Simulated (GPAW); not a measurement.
**Cost against accuracy in the optics of ScPt3**

How far do the settings move the optical read-outs of ScPt3?

Method: DFT, LDA, plane-wave PAW (GPAW data sets), scalar-relativistic, RPA, optical limit, in GPAW 26.7.0.

## 1. Starting point

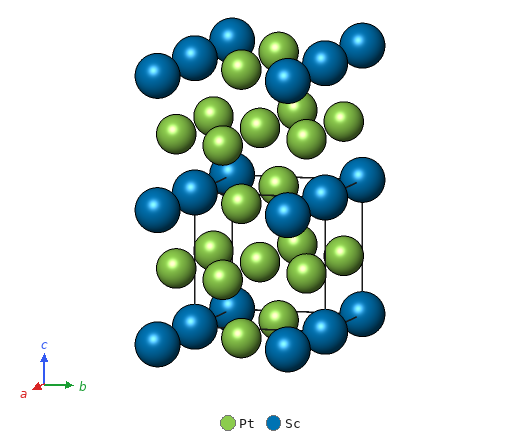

The starting structure, seen slightly off an axis (platinum green, scandium blue). 2×1×2 cells are drawn. Some periodic images of atoms are drawn too.

## 2. Ground state

The self-consistent density comes first; it also tells whether there is a gap, which decides the occupations and the need for a Drude term.

This step: DFT, LDA, plane-wave PAW (GPAW data sets), scalar-relativistic, ground state (GPAW 26.7.0).

The input, gs.py:

```python
from ase import Atoms
from ase.dft.bandgap import bandgap
from gpaw import GPAW, PW, FermiDirac

atoms = Atoms(['Pt', 'Pt', 'Pt', 'Sc'],
              cell=[[3.95800000, 0.00000000, 0.00000000],
                    [0.00000000, 3.95800000, 0.00000000],
                    [0.00000000, 0.00000000, 3.95800000]],
              scaled_positions=[[0.50000000, 0.50000000, 0.00000000],
                                [0.50000000, 0.00000000, 0.50000000],
                                [0.00000000, 0.50000000, 0.50000000],
                                [0.00000000, 0.00000000, 0.00000000]],
              pbc=[True, True, True])
atoms.calc = GPAW(mode=PW(400), xc='LDA', kpts={'size': (6, 6, 6), 'gamma': True},
                  occupations=FermiDirac(0.05), maxiter=150, txt='gs.txt')
print('energy (eV)', atoms.get_potential_energy())
print('Fermi level (eV)', atoms.calc.get_fermi_level())
print('valence electrons', atoms.calc.get_number_of_electrons())
print('gap (eV)', bandgap(atoms.calc, output=None)[0])
print('direct gap (eV)', bandgap(atoms.calc, direct=True, output=None)[0])
atoms.calc.write('gs.gpw')
```

The run is started by

```bash
OMP_NUM_THREADS=1 python gs.py
```

Numbers of over 12 decimals in the logs are rounded to 6 here.

The program printed:

```text
__  _  _
 | _ |_)|_||  |
 |__||  | ||/\| - 26.7.0

Versions:
  Python: 3.12.14
  ASE:    3.29.0
  Numpy:  2.5.5
  Scipy:  1.18.1
  Libxc:  7.0.0

Input parameters:
  mode=PW(ecut=400.0),
  kpts=MonkhorstPack(size=(6, 6, 6), gamma=True),
  maxiter=150,
  occupations=Occupations(name='fermi-dirac', width=0.05, fixmagmom=False),
  xc=XC(name='LDA')

Diagonalizing LCAO Hamiltonian
Converting LCAO to pw mode
   .---------.
[...]
|        ... |               |           |
|         17 |         5.068 |     2.000 |
|         18 |         5.068 |     2.000 |
[...]
|         32 |        14.158 |     0.000 |
|        ... |               |           |
|         39 |        23.657 |     0.000 |

No gap
No difference between direct/indirect transitions

--- standard output ---
energy (eV) -33.127864
Fermi level (eV) 10.754122
valence electrons 59.0
gap (eV) 0.0
direct gap (eV) 0.0
[key lines of the parts left out:]
Converged in 11 steps
Free energy:     -33.141418
dipole moment: (-24.326746, -24.326746, -24.326746)  # |e|*Ang
```

The job ended after 33 s (1 thread of Arm Neoverse N1, shared host; peak memory 0.16 GiB).

Read-outs, printed or worked out from the files:

* energy: -33.13 eV
* Fermi energy: 10.75 eV
* electrons: 59

There are states at the Fermi level within the smearing, so the occupations stay smeared and the carriers get a Drude term.

## 3. Bands for the response

The response needs many more empty bands than the density does.

This step: DFT, LDA, plane-wave PAW (GPAW data sets), scalar-relativistic, bands at fixed density (GPAW 26.7.0).

The input, nscf.py:

```python
from ase.dft.bandgap import bandgap
from gpaw import GPAW, FermiDirac

calc = GPAW('gs.gpw').fixed_density(kpts={'size': (8, 8, 8), 'gamma': True}, nbands=56, convergence={'bands': 50},
                                    occupations=FermiDirac(0.05), txt='nscf.txt')
print('gap (eV)', bandgap(calc, output=None)[0])
print('direct gap (eV)', bandgap(calc, direct=True, output=None)[0])
calc.write('full.gpw', mode='all')
```

The run is started by

```bash
OMP_NUM_THREADS=1 python nscf.py
```

The program printed:

```text
Diagonalizing LCAO Hamiltonian
Converting LCAO to pw mode
convergence criteria:
- Maximum integral of absolute [eigenst]ate change: 4e-08 eV^2 / valence electron
maximum number of iterations: 150

SCF iterations
|iter     |      energy | eigst |  dens |
|iter:   1||             | +1.95 |       |
|iter:   2||             | +1.59 |       |
|iter:   3||             | +1.10 |       |
[...]
|iter:  11||             | -5.74 |       |
|iter:  12||             | -6.71 |       |
|iter:  13||             | -7.69c|       |
SCF steps: 13
  __  _  _
 | _ |_)|_||  |
 |__||  | ||/\| - 26.7.0

Versions:
  Python: 3.12.14
  ASE:    3.29.0
  Numpy:  2.5.5
  Scipy:  1.18.1
  Libxc:  7.0.0

Input parameters:
  mode=PW(ecut=400.0),
  convergence={'bands': 50},
  gpts=array([20, 20, 20]),
  kpts=MonkhorstPack(size=(8, 8, 8), gamma=True),
  maxiter=150,
  nbands=56,
  occupations=Occupations(name='fermi-dirac', width=0.05, fixmagmom=False),
  parallel={},
  xc=XC(name='LDA')

--- standard output ---
gap (eV) 0.0
direct gap (eV) 0.0
```

Run time: 79 s. Hardware: 1 thread; peak memory 0.2 GiB.

## 4. Dielectric function, RPA

Transitions between filled and empty bands, summed over the zone, give the optical response, so mesh, band count and broadening shape it.

The induced potential is part of this response.

This step: DFT, LDA, plane-wave PAW (GPAW data sets), scalar-relativistic, RPA, optical limit (GPAW 26.7.0).

The input, df.py:

```python
from gpaw.response.df import DielectricFunction

df = DielectricFunction('full.gpw', frequencies={'type': 'nonlinear', 'domega0': 0.03, 'omega2': 8},
                        ecut=80,
                        eta=0.1,
                        nbands=50,
                        rate=0.1,
                        txt='df.txt')
for direction in ['x']:
    df.get_dielectric_function(xc='RPA', direction=direction, filename=f'df_{direction}.csv')
```

The run is started by

```bash
OMP_NUM_THREADS=1 python df.py
```

The program printed:

```text
Using integrator: PointIntegrator
NonLinearFrequencyDescriptor(from 0.000 to 73.623 eV, 511 points)
Nonperiodic BCs:  [False False False]
Using integrator: PointIntegrator
NonLinearFrequencyDescriptor(from 0.000 to 73.623 eV, 511 points)
Nonperiodic BCs:  [False False False]
Using integrator: PointIntegrator

Calculating chi0 body with:
    Ground state adapter containing:
    Number of spins: 1
    Number of kpoints: 512
    Number of irreducible kpoints: 35
    Number of completely occupied states: 25
    Number of partially occupied states: 32

[...]
Integral kind: spectral function wings

Calculating drude chi0 with:
    Number of frequency points:511
    Plasma frequency decay rate: 0.1 eV

    Ground state adapter containing:
    Number of spins: 1
    Number of kpoints: 512
    Number of irreducible kpoints: 35
    Number of completely occupied states: 25
    Number of partially occupied states: 32

Symmetries of q_c:
    Direct symmetries (Uq -> q): 48
    Indirect symmetries (TUq -> q): 0
In total 48 allowed symmetries.

35 groups of equivalent kpoints. 93.1640625% reduction.

Integral kind: intraband
Plasma frequency:
[[6.53+0.j 0.  +0.j 0.  +0.j]
 [0.  +0.j 6.53+0.j 0.  +0.j]
 [0.  +0.j 0.  +0.j 6.53+0.j]]
```

The job ended after 26 s (1 thread; peak memory 0.46 GiB).

The Im ε, E ∥ x has structure finer than the step of the table below, so its rows give means over 1 eV, whole bins alone (the curve runs from 0.305 to 15.0 eV). Peaks (eV: height): 1.6: 25.5, 2.2: 38.4, 2.6: 32.3.

Sum at mesh points, not converged in k. The Im ε, E ∥ x by photon energy; means over each step:

| photon energy (eV) | Im ε, E ∥ x |
| --- | --- |
| 1 | 32.2 |
| 2 | 26.8 |
| 3 | 22.2 |
| 4 | 12.2 |
| 5 | 7.06 |
| 6 | 4.65 |
| 7 | 3.82 |
| 8 | 3.50 |
| 9 | 3.25 |
| 10 | 2.63 |
| 11 | 1.93 |
| 12 | 1.63 |
| 13 | 1.44 |
| 14 | 1.31 |

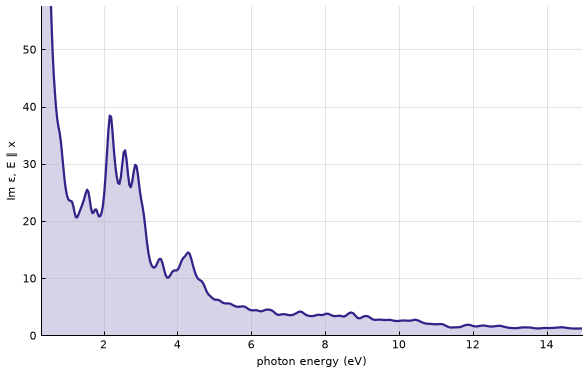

Im ε, E ∥ x against photon energy.

## 5. ALDA kernel

ALDA on top of RPA lets exchange and correlation respond too.

This step: DFT, LDA, plane-wave PAW (GPAW data sets), scalar-relativistic, linear-response TDDFT with the ALDA kernel, optical limit (GPAW 26.7.0).

df.py: that of step 4 with these lines changed.

```diff
@@ -9,2 +9,2 @@
 for direction in ['x']:
-    df.get_dielectric_function(xc='RPA', direction=direction, filename=f'df_{direction}.csv')
+    df.get_dielectric_function(xc='ALDA', direction=direction, filename=f'df_{direction}.csv')
```

The run is started by

```bash
OMP_NUM_THREADS=1 python df.py
```

The program printed:

```text
Using integrator: PointIntegrator
NonLinearFrequencyDescriptor(from 0.000 to 73.623 eV, 511 points)
Nonperiodic BCs:  [False False False]
Using integrator: PointIntegrator
NonLinearFrequencyDescriptor(from 0.000 to 73.623 eV, 511 points)
Nonperiodic BCs:  [False False False]
Using integrator: PointIntegrator

Calculating chi0 body with:
    Ground state adapter containing:
    Number of spins: 1
    Number of kpoints: 512
    Number of irreducible kpoints: 35
    Number of completely occupied states: 25
    Number of partially occupied states: 32

[...]
Integral kind: spectral function wings

Calculating drude chi0 with:
    Number of frequency points:511
    Plasma frequency decay rate: 0.1 eV

    Ground state adapter containing:
    Number of spins: 1
    Number of kpoints: 512
    Number of irreducible kpoints: 35
    Number of completely occupied states: 25
    Number of partially occupied states: 32

Symmetries of q_c:
    Direct symmetries (Uq -> q): 48
    Indirect symmetries (TUq -> q): 0
In total 48 allowed symmetries.

35 groups of equivalent kpoints. 93.1640625% reduction.

Integral kind: intraband
Plasma frequency:
[[6.53+0.j 0.  +0.j 0.  +0.j]
 [0.  +0.j 6.53+0.j 0.  +0.j]
 [0.  +0.j 0.  +0.j 6.53+0.j]]
```

It took 38 s on 1 thread; peak memory 1.3 GiB.

The Im ε has structure finer than the step of the table below, so its rows give means over 0.5 eV, whole bins alone (the curve runs from 0.305 to 15.0 eV). Peaks (eV: height): base run 1.56: 25.5, 2.17: 38.4, 2.59: 32.3; ALDA kernel 1.56: 25.5, 2.17: 38.6, 2.59: 32.7, 4.29: 14.9.

The runs together. Im ε against photon energy; means over each step:

| photon energy (eV) | base run | ALDA kernel |
| --- | --- | --- |
| 1.0 | 27.3 | 27.3 |
| 1.5 | 22.8 | 22.9 |
| 2.0 | 27.3 | 27.4 |
| 2.5 | 29.2 | 29.4 |
| 3.0 | 23.5 | 23.5 |
| 3.5 | 12.1 | 12.3 |
| 4.0 | 12.0 | 12.3 |
| 4.5 | 11.3 | 11.5 |
| 5.0 | 6.56 | 6.64 |
| 5.5 | 5.31 | 5.39 |
| 6.0 | 4.57 | 4.64 |
| 6.5 | 4.21 | 4.28 |
| 7.0 | 3.66 | 3.73 |
| 7.5 | 3.68 | 3.75 |
| 8.0 | 3.60 | 3.67 |
| 8.5 | 3.54 | 3.55 |
| 9.0 | 3.27 | 3.26 |
| 9.5 | 2.74 | 2.74 |
| 10.0 | 2.58 | 2.56 |
| 10.5 | 2.47 | 2.44 |
| 11.0 | 1.96 | 1.93 |
| 11.5 | 1.47 | 1.47 |
| 12.0 | 1.70 | 1.69 |
| 12.5 | 1.63 | 1.63 |
| 13.0 | 1.38 | 1.39 |
| 13.5 | 1.34 | 1.37 |
| 14.0 | 1.27 | 1.29 |
| 14.5 | 1.32 | 1.34 |

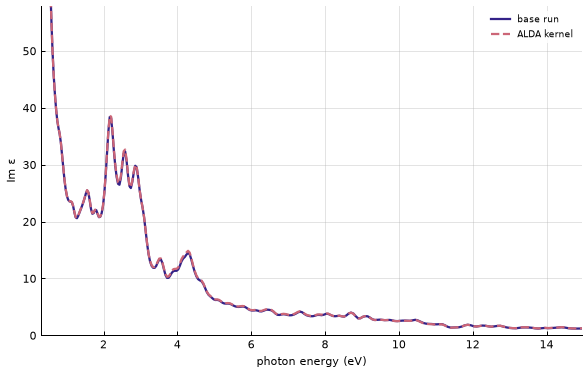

Im ε against photon energy.

## 6. Tetrahedron sum

Tetrahedron integration interpolates energies linearly between mesh points.

This step: DFT, LDA, plane-wave PAW (GPAW data sets), scalar-relativistic, RPA, optical limit (GPAW 26.7.0).

df.py: that of step 5 with these lines changed.

```diff
@@ -6,2 +6,3 @@
                         nbands=50,
+                        integrationmode='tetrahedron integration',
                         rate=0.1,
@@ -9,2 +10,2 @@
 for direction in ['x']:
-    df.get_dielectric_function(xc='ALDA', direction=direction, filename=f'df_{direction}.csv')
+    df.get_dielectric_function(xc='RPA', direction=direction, filename=f'df_{direction}.csv')
```

The run is started by

```bash
OMP_NUM_THREADS=1 python df.py
```

The program printed:

```text
Using integrator: TetrahedronIntegrator
NonLinearFrequencyDescriptor(from 0.000 to 73.623 eV, 511 points)
Nonperiodic BCs:  [False False False]
Using integrator: TetrahedronIntegrator
NonLinearFrequencyDescriptor(from 0.000 to 73.623 eV, 511 points)
Nonperiodic BCs:  [False False False]
Using integrator: TetrahedronIntegrator

Calculating chi0 body with:
    Ground state adapter containing:
    Number of spins: 1
    Number of kpoints: 512
    Number of irreducible kpoints: 35
    Number of completely occupied states: 25
    Number of partially occupied states: 32

[...]
In total 48 allowed symmetries.

35 groups of equivalent kpoints. 93.1640625% reduction.

Calculating drude chi0 with:
    Number of frequency points:511
    Plasma frequency decay rate: 0.1 eV

    Ground state adapter containing:
    Number of spins: 1
    Number of kpoints: 512
    Number of irreducible kpoints: 35
    Number of completely occupied states: 25
    Number of partially occupied states: 32

Symmetries of q_c:
    Direct symmetries (Uq -> q): 48
    Indirect symmetries (TUq -> q): 0
In total 48 allowed symmetries.

35 groups of equivalent kpoints. 93.1640625% reduction.

Plasma frequency:
[[5.52+0.j 0.  -0.j 0.  +0.j]
 [0.  +0.j 5.52+0.j 0.  +0.j]
 [0.  +0.j 0.  +0.j 5.52+0.j]]
```

Wall time 39 s (1 thread); peak memory 0.47 GiB.

The tetrahedron sum gives smoother curves; where it departs from the point sum, at least one of the two isn't converged on this mesh.

The Im ε has structure finer than the step of the table below, so its rows give means over 1 eV, whole bins alone (the curve runs from 0.305 to 15.0 eV). Peaks (eV: height): base run 1.6: 25.5, 2.2: 38.4, 2.6: 32.3; tetrahedron sum 2.2: 31.7.

The runs together. The Im ε by photon energy; means over each step:

| photon energy (eV) | base run | tetrahedron sum |
| --- | --- | --- |
| 1 | 32.2 | 29.8 |
| 2 | 26.8 | 27.1 |
| 3 | 22.2 | 22.3 |
| 4 | 12.2 | 12.6 |
| 5 | 7.06 | 7.09 |
| 6 | 4.65 | 4.71 |
| 7 | 3.82 | 3.79 |
| 8 | 3.50 | 3.41 |
| 9 | 3.25 | 3.27 |
| 10 | 2.63 | 2.58 |
| 11 | 1.93 | 2.00 |
| 12 | 1.63 | 1.60 |
| 13 | 1.44 | 1.42 |
| 14 | 1.31 | 1.31 |

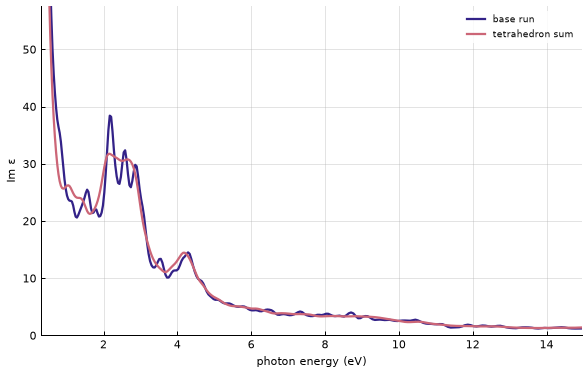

Im ε against photon energy.

## 7. What came out

What this shows: The carriers' damping of 0.1 eV is typed, not computed; it shapes the response at the lowest energies. Spin-orbit coupling is left out although heavy atoms are present. In this version of GPAW the matrix elements of the optical limit are incomplete, which can lower ε − 1 by up to a tenth where first-row anions or d states rule, and shift it by more in d metals. GPAW's carrier term has the form −ωp²/(ω + i·rate)², which damps like twice the rate and fails at low energy, so the curves leave the lowest energies out. In the base run the sum runs over mesh points 0.20 Å⁻¹ apart with no interpolation, so peaks are partly noise of the mesh, and the Drude plasma energy, a sum over the Fermi surface, isn't converged.

[Machine, clock and banner lines and Python warnings are left out of the logs.]

[Logs are printed without paths, hosts, clocks, repeated set-up lines and the standing remarks that a program may print on its own settings, such as how far it seeks lower states.]

[Hosts, paths, dates, database ids (printed as entryN), source tags and the programs' standing remarks are cut or masked in the printed files.]
